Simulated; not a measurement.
**ZnSe (Stilleite): a band-gap study from PBE to G0W0 at the band limit**

Aim: a best estimate of the quasiparticle gap of ZnSe (Stilleite), with each correction and its cost laid out.

Program: an electronic-structure code. Level of theory: density functionals, hybrids, G0W0, plane waves, PAW. Results are calculated unless marked as measured.

**Experimental background.**

- Gap 2.695 ± 0.003 eV: excitonic gap from free-exciton PL, not corrected for exciton binding; photoluminescence; 300 K; bulk crystal (Bridgman-grown crystal, polished and etched) (“Alloy Disordering Effects on the Thermal Conductivity and Energy Gap Temperature Dependence of Cd1−xZnxSe Ternary Crystals Grown by the Bridgman Method”, 2023, pmc:10253836).

Most raw output is cut from this account.

### Step 1. The starting structure

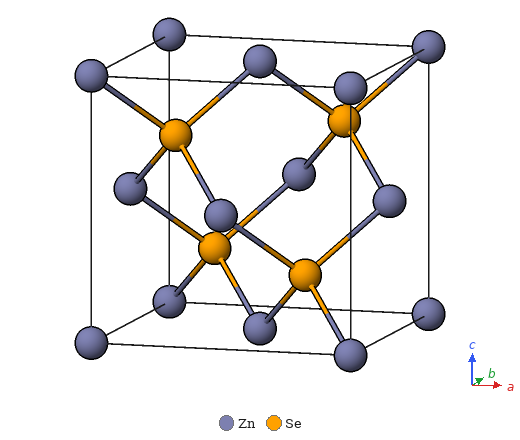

The starting structure, seen slightly off an axis (zinc blue, selenium orange). This picture shows the conventional cell, with its axes. Bonds to atoms that aren't drawn are left out. Some periodic images of atoms are drawn too.

Coordinates:

```cif
data_structure
_symmetry_space_group_name_H-M 'P 1'
_symmetry_Int_Tables_number 1
_cell_length_a 4.0076
_cell_length_b 4.0076
_cell_length_c 4.0076
_cell_angle_alpha 60.000
_cell_angle_beta 60.000
_cell_angle_gamma 60.000
_cell_volume 45.51
loop_
_atom_site_label
_atom_site_type_symbol
_atom_site_fract_x
_atom_site_fract_y
_atom_site_fract_z
_atom_site_occupancy
Zn1 Zn 0.00000 0.00000 0.00000 1
Se2 Se 0.25000 0.25000 0.25000 1
```

The cell and positions come from the Crystallography Open Database and are kept as given unless a step says otherwise.

### Step 2. PBE bands

The cheap functional maps the bands first; the places of the edges decide which points the dearer methods must see.

This step: DFT, PBE, plane waves, PAW; PAW set soft_1.

Input file input.yaml:

```yaml
crystal:
  lattice:
    - [0.0, 2.8338, 2.8338]
    - [2.8338, 0.0, 2.8338]
    - [2.8338, 2.8338, 0.0]
  atoms:
    - { symbol: Zn, position: [0.0, 0.0, 0.0] }
    - { symbol: Se, position: [0.25, 0.25, 0.25] }
kpoints:
  mp_grid: { grid: [8, 8, 8] }
  band_path:
    path:
      - [[0.0, 0.0, 0.0], [-0.5, -0.5, 0.0], [-0.375, -0.375, 0.25]]
      - [[-0.375, 0.0, 0.375], [0.0, 0.0, 0.0], [0.0, 0.0, 0.5], [-0.5, -0.25, 0.25], [-0.5, -0.5, 0.0]]
    npoints: 10
hamiltonian:
  xc: pbe
  pseudopotentials: { kind: paw, paw: { folder: soft_1 } }
scf:
  occupations: { method: fermi_dirac, width: 0.02 }
  n_extra_bands: 4
output:
  eigenvalues: true
  write_density: true
  write_potential: true
  elf: true
  volumetric_format: npy
```

The run is started by

```
$ dft run input.yaml --threads 3 --pin off --max-ram 92160MiB --backend cuda --events-out ev --progress --plain --runs-dir out --devices 1 --max-vram 13GiB
```

It took 6.9 s on 1 × NVIDIA H100 80GB HBM3 (shared by 6 runs) with 3 threads of AMD EPYC 7R13 (Zen 3), shared host; peak memory 0.91 GiB.

This step gave:

```yaml
filled_bands: 14
gap: 1.285 eV
valence_top_at: Γ
conduction_bottom_at: Γ
least_direct_gap: 1.285 eV
```

The gap is direct, at Γ.

Electronic bands along the path, in eV, zero at the top of the highest nominally filled band:

```tsv
point	band 11	band 12	band 13	band 14	band 15	band 16	band 17	band 18
Γ	-6.17	0.00	0.00	0.00	1.28	5.81	5.81	5.81
X	-5.99	-4.75	-2.19	-2.19	2.99	3.46	10.72	11.25
U	-5.91	-4.72	-3.09	-1.79	3.59	5.60	9.04	9.27
jump to K	-5.91	-4.72	-3.09	-1.79	3.59	5.60	9.04	9.27
Γ	-6.17	0.00	0.00	0.00	1.28	5.81	5.81	5.81
L	-6.01	-5.23	-0.87	-0.87	2.54	6.39	6.39	8.57
W	-5.87	-4.68	-2.76	-2.66	5.48	5.54	6.97	7.71
X	-5.99	-4.75	-2.19	-2.19	2.99	3.46	10.72	11.25
```

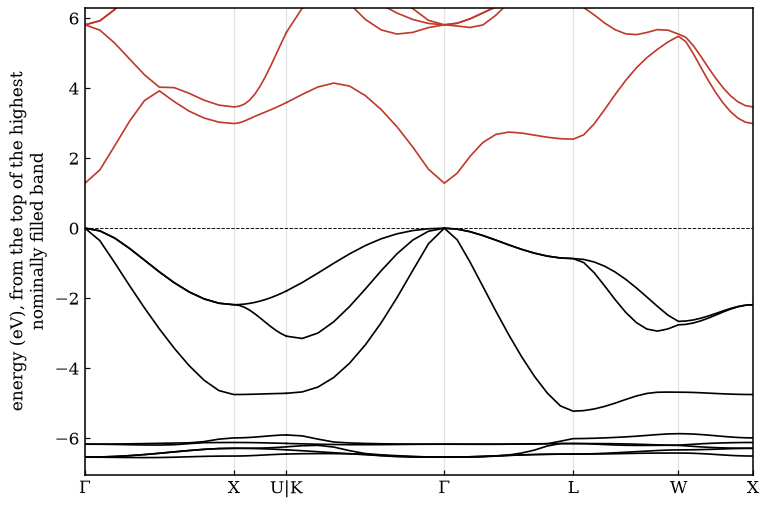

Electronic bands along the path; lines of filled and empty bands in two colours.

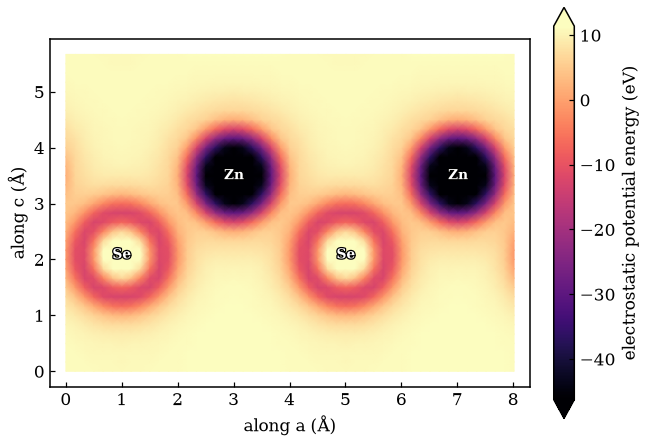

Electrostatic potential energy in the ac plane of a cell with a along [110], b along [-110] and c along [001] of the cube at fractional y = 0.000, with atoms of Zn and Se within 0.2 Å of it. With pseudopotentials it is smooth inside the atoms' cores, unlike the true potential. The map starts off the cell's origin, so that atoms lie inside it.

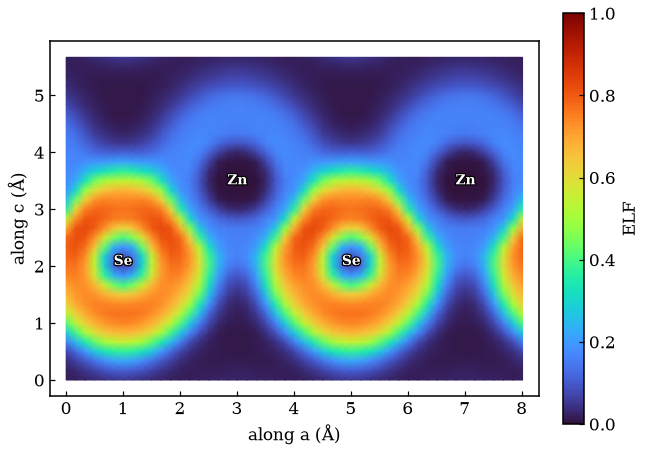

ELF in the ac plane of a cell with a along [110], b along [-110] and c along [001] of the cube at fractional y = 0.000, with atoms of Zn and Se within 0.2 Å of it. It is the smooth field of the valence electrons, not physical close to the nuclei. The map starts off the cell's origin, so that atoms lie inside it.

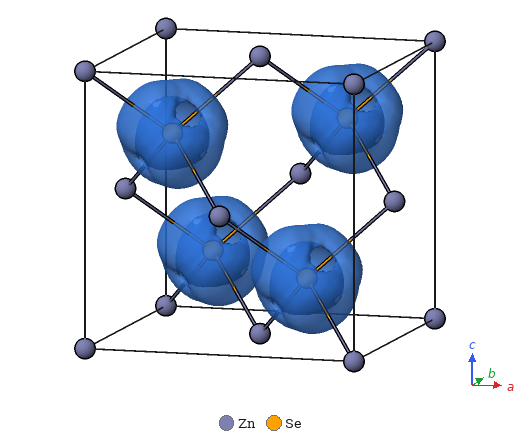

Surface of ELF = 0.74. Bonds to atoms that aren't drawn are left out.

### Step 3. PBE+SOC

The many-body steps leave out spin-orbit coupling, so its effect is taken from a two-component run, with twice the bands.

This step: DFT, PBE with spin-orbit coupling, plane waves, PAW; PAW set soft_1.

Input file input.yaml:

```yaml
crystal:
  lattice:
    - [0.0, 2.8338, 2.8338]
    - [2.8338, 0.0, 2.8338]
    - [2.8338, 2.8338, 0.0]
  atoms:
    - { symbol: Zn, position: [0.0, 0.0, 0.0] }
    - { symbol: Se, position: [0.25, 0.25, 0.25] }
kpoints:
  mp_grid: { grid: [8, 8, 8] }
  band_path:
    path:
      - [0.0, 0.0, 0.0]
      - [-0.5, -0.5, 0.0]
      - [-0.375, -0.375, 0.25]
      - [-0.375, 0.0, 0.375]
      - [0.0, 0.0, 0.5]
      - [-0.5, -0.25, 0.25]
    npoints: 1
hamiltonian:
  xc: pbe
  pseudopotentials: { kind: paw_fr, paw: { folder: soft_1 } }
scf:
  occupations: { method: fermi_dirac, width: 0.02 }
  n_extra_bands: 8
magnetization:
  noncollinear: true
  spin_orbit: true
output:
  eigenvalues: true
```

The job ended after 11 s (1 × NVIDIA H100 80GB HBM3 (shared by 6 runs) with 3 threads; peak memory 1 GiB; 6.5 s of CPU time).

Numbers from this step:

```yaml
gap: 1.160 eV
valence_top_at: Γ
conduction_bottom_at: Γ
least_direct_gap: 1.160 eV
```

The gap stands −0.12 eV against PBE.

### Step 4. HSE06

HSE06 mixes in a quarter of exact exchange at short range. Exchange couples all pairs of k points, which makes a full band path dear, so levels are read on the mesh and at chosen points.

This step: DFT, HSE06, plane waves, PAW; PAW set soft_1.

Input file input.yaml:

```yaml
crystal:
  lattice:
    - [0.0, 2.8338, 2.8338]
    - [2.8338, 0.0, 2.8338]
    - [2.8338, 2.8338, 0.0]
  atoms:
    - { symbol: Zn, position: [0.0, 0.0, 0.0] }
    - { symbol: Se, position: [0.25, 0.25, 0.25] }
kpoints:
  mp_grid: { grid: [4, 4, 4] }
  band_path:
    path:
      - [0.0, 0.0, 0.0]
      - [-0.5, -0.5, 0.0]
      - [-0.375, -0.375, 0.25]
      - [-0.375, 0.0, 0.375]
      - [0.0, 0.0, 0.5]
      - [-0.5, -0.25, 0.25]
    npoints: 1
hamiltonian:
  xc: hse06
  pseudopotentials: { kind: paw, paw: { folder: soft_1 } }
scf:
  occupations: { method: fixed }
  n_extra_bands: 4
output:
  eigenvalues: true
  write_density: true
  write_potential: true
  elf: true
  volumetric_format: npy
```

The job ended after 18 s (1 × NVIDIA H100 80GB HBM3 (shared by 6 runs) with 3 threads; peak memory 1 GiB; 13 s of CPU time).

This step gave:

```yaml
gap: 2.434 eV
valence_top_at: Γ
conduction_bottom_at: Γ
least_direct_gap: 2.434 eV
```

The gap stands +1.15 eV against PBE.

### Step 5. HSE06+SOC

This step: DFT, HSE06 with spin-orbit coupling, plane waves, PAW; PAW set soft_1.

Changes to input.yaml since step 4:

```diff
@@ -21,6 +21,9 @@
   xc: hse06
-  pseudopotentials: { kind: paw, paw: { folder: soft_1 } }
+  pseudopotentials: { kind: paw_fr, paw: { folder: soft_1 } }
 scf:
   occupations: { method: fixed }
-  n_extra_bands: 4
+  n_extra_bands: 8
+magnetization:
+  noncollinear: true
+  spin_orbit: true
 output:
```

It took 28 s on 1 × NVIDIA H100 80GB HBM3 (shared by 6 runs) with 3 threads; peak memory 1.4 GiB.

Numbers from this step:

```
gap                  : 2.293 eV
valence top at       : Γ
conduction bottom at : Γ
least direct gap     : 2.293 eV
```

The gap stands −0.14 eV against HSE06.

### Step 6. G0W0, 8×8×8 mesh, 189 empty bands, screening to 150 eV, hard PAW files

G0W0 replaces the xc potential by the self-energy, built once from these orbitals. Only a window of levels is corrected, while the sums run over the empty bands that the input names. This step takes hard PAW files.

This step: G0W0 on PBE, plane waves, PAW.

Input file input.yaml:

```yaml
crystal:
  lattice:
    - [0.0, 2.8338, 2.8338]
    - [2.8338, 0.0, 2.8338]
    - [2.8338, 2.8338, 0.0]
  atoms:
    - { symbol: Zn, position: [0.0, 0.0, 0.0] }
    - { symbol: Se, position: [0.25, 0.25, 0.25] }
kpoints:
  mp_grid: { grid: [8, 8, 8] }
hamiltonian:
  xc: pbe
  pseudopotentials: { kind: paw, source: dft }
scf:
  occupations: { method: fixed }
gw:
  n_empty_bands: 189
  ecut_chi: 150
  qp_bands: [v2, c2]
  qp_kpoints: band_edges
  screening: { model: contour_deformation }
```

Wall time 45 s (1 × NVIDIA H100 80GB HBM3 (shared by 6 runs) with 3 threads); peak memory 1.5 GiB.

This step gave:

```
bands summed                                 : 207
RPA ε∞ on this mesh (eigenvalues)            : 7.378, 7.378, 7.378
plane waves in the screening matrix          : 181
G0W0 gap on the mesh                         : 2.364 eV
k of the valence top                         : 0, 0, 0
k of the conduction bottom                   : 0, 0, 0
starting gap on the mesh                     : 1.290 eV
least direct G0W0 gap on the computed points : 2.364 eV
```

The gap on the mesh goes from 1.29 eV to 2.36 eV, a correction of +1.07 eV. Between the two edge states, bare exchange in place of the xc potential would open the gap by 6.76 eV, and correlation takes back 5.68 eV.

### Step 7. G0W0, 8×8×8 mesh, 408 empty bands, screening to 250 eV, hard PAW files

Another rung: the empty bands reach about as high as the screening cutoff, so the two stay in balance.

Changes to input.yaml since step 6:

```diff
@@ -16,4 +16,4 @@
 gw:
-  n_empty_bands: 189
-  ecut_chi: 150
+  n_empty_bands: 408
+  ecut_chi: 250
   qp_bands: [v2, c2]
```

It took 2.2 min on 1 × NVIDIA H100 80GB HBM3 (shared by 6 runs) with 3 threads; peak memory 2.7 GiB.

This step gave:

| Quantity | Value |
| --- | --- |
| bands summed | 426 |
| RPA ε∞ on this mesh (eigenvalues) | 7.378, 7.378, 7.378 |
| plane waves in the screening matrix | 411 |
| G0W0 gap on the mesh | 2.345 eV |
| k of the valence top | 0, 0, 0 |
| k of the conduction bottom | 0, 0, 0 |
| starting gap on the mesh | 1.290 eV |
| least direct G0W0 gap on the computed points | 2.345 eV |

Against the run with 8×8×8 mesh, 189 empty bands, screening to 150 eV, hard PAW files, the gap moves by −0.019 eV.

### Step 8. G0W0, 8×8×8 mesh, 765 empty bands, screening to 380 eV, hard PAW files

Changes to input.yaml since step 7:

```diff
@@ -16,4 +16,4 @@
 gw:
-  n_empty_bands: 408
-  ecut_chi: 250
+  n_empty_bands: 765
+  ecut_chi: 380
   qp_bands: [v2, c2]
```

The job ended after 6.9 min (1 × NVIDIA H100 80GB HBM3 (shared by 6 runs) with 3 threads; peak memory 5.7 GiB).

Numbers from this step:

```
bands summed                                 : 783
RPA ε∞ on this mesh (eigenvalues)            : 7.374, 7.374, 7.374
plane waves in the screening matrix          : 749
q-points in the mesh                         : 512
G0W0 gap on the mesh                         : 2.356 eV
k of the valence top                         : 0, 0, 0
k of the conduction bottom                   : 0, 0, 0
starting gap on the mesh                     : 1.290 eV
Z at the valence top                         : 0.7695
Z at the conduction bottom                   : 0.7997
least direct G0W0 gap on the computed points : 2.356 eV
```

Against the run with 8×8×8 mesh, 408 empty bands, screening to 250 eV, hard PAW files, the gap moves by +0.011 eV.

Limits: finite bands, cutoff and mesh; no spin-orbit coupling. v1 is the top filled band, c1 the lowest empty one. Levels before and after the correction, in eV, zero at the valence-band top of each column:

```tsv
	conduction bottom	valence top
Kohn-Sham	1.29	0.00
G0W0	2.36	0.00
```

```tsv
	level	occupation	energy (eV)
Kohn-Sham	Γ v2-v1	2	0.000
Kohn-Sham	Γ c1	0	1.290
Kohn-Sham	Γ c2	0	5.812
G0W0	Γ v2-v1	2	0.000
G0W0	Γ c1	0	2.356
G0W0	Γ c2	0	7.019
```

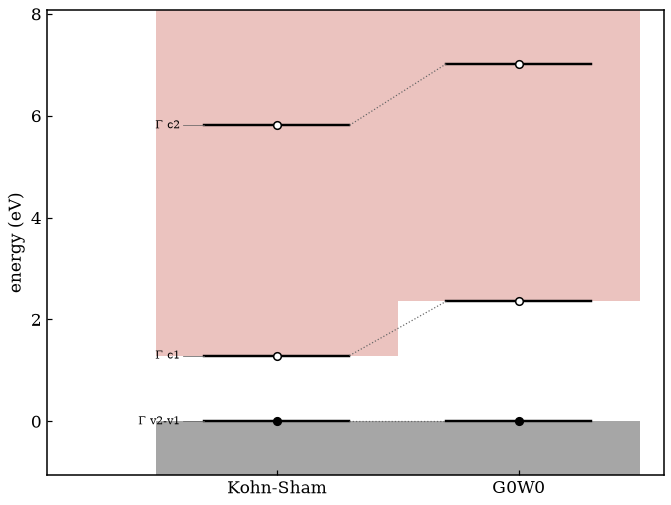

Levels before and after the correction. Shaded: valence and conduction bands. Filled marks are occupied levels, open marks empty ones.

The parts of the quasiparticle energy at the two band edges (eV; QP = start + Σx + Σc − Vxc):

```tsv
run	edge	start	Σx	Σc	Vxc	Z	QP
207 bands	valence top	8.15	-21.75	2.03	-18.89	0.77	7.31
207 bands	conduction bottom	9.44	-9.90	-3.65	-13.80	0.80	9.68
426 bands	valence top	8.15	-21.75	1.90	-18.89	0.77	7.18
426 bands	conduction bottom	9.44	-9.90	-3.80	-13.80	0.80	9.53
783 bands	valence top	8.15	-21.75	1.84	-18.89	0.77	7.12
783 bands	conduction bottom	9.44	-9.90	-3.85	-13.80	0.80	9.48
```

### Step 9. G0W0@PBE, 10×10×10 mesh, 189 empty bands, screening to 150 eV, hard PAW files

A second mesh at equal bands and cutoff isolates the sampling error. Bands and cutoff differ from the step before, so it is read against an earlier run that matches them.

Changes to input.yaml since step 8:

```diff
@@ -9,3 +9,3 @@
 kpoints:
-  mp_grid: { grid: [8, 8, 8] }
+  mp_grid: { grid: [10, 10, 10] }
 hamiltonian:
@@ -16,4 +16,4 @@
 gw:
-  n_empty_bands: 765
-  ecut_chi: 380
+  n_empty_bands: 189
+  ecut_chi: 150
   qp_bands: [v2, c2]
```

Run time: 2.7 min. Hardware: 1 × NVIDIA H100 80GB HBM3 (shared by 6 runs) with 3 threads; peak memory 1.9 GiB.

This step gave:

```
bands summed                                 : 207
RPA ε∞ on this mesh (eigenvalues)            : 7.039, 7.039, 7.039
plane waves in the screening matrix          : 181
G0W0 gap on the mesh                         : 2.369 eV
k of the valence top                         : 0, 0, 0
k of the conduction bottom                   : 0, 0, 0
starting gap on the mesh                     : 1.290 eV
least direct G0W0 gap on the computed points : 2.369 eV
```

Against the run with 8×8×8 mesh, 189 empty bands, screening to 150 eV, hard PAW files, the gap moves by +0.005 eV.

[end of part 1 of 2]

[Paths, hosts, dates, memory and timing lines, banners, echoed tables and standing remarks are left out of the program output.]

[Logs are printed without paths, hosts, clocks, repeated set-up lines and the standing remarks that a program may print on its own settings, such as how far it seeks lower states.]

[Runs of the session that timed out or met a known fault of the program may be left out.]

[Cells called generated may have been cut or substituted from an entry of the Crystallography Open Database or the Materials Project.]

[Hosts, paths, dates, database ids (printed as entryN), source tags and the programs' standing remarks are cut or masked in the printed files.]
